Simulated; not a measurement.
# FeGe: which moments are parallel?

FeGe, monoclinic, space group C2/m (No. 12). Collinear spins, PBEsol. Red arrows stand for moments up, blue ones for moments down; the arrows' direction in space is only a way to draw them. Other atoms are drawn small. Thin lines mark a cell that repeats in the calculation.

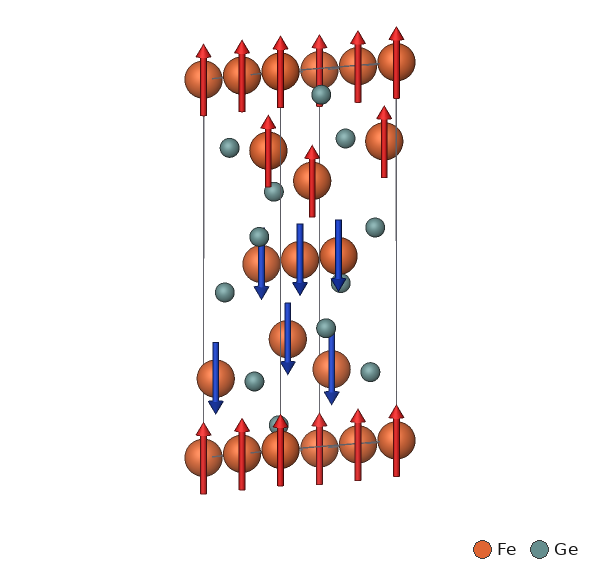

The Fe atoms carry 1.13 to 1.87 μB each, as the program attributes them to the atoms. Counted once each, as many moments point up as down, so the order is antiferromagnetic; the picture shows some atoms more than once. One run doesn't tell whether another order has a lower energy.

Cost of the run (SCF, PBEsol, spin-polarised, FeGe, 16 atoms, k-mesh 5×10×8, cutoff 420 eV): 5 min of wall time on 4 threads of Arm Neoverse V2, shared host.
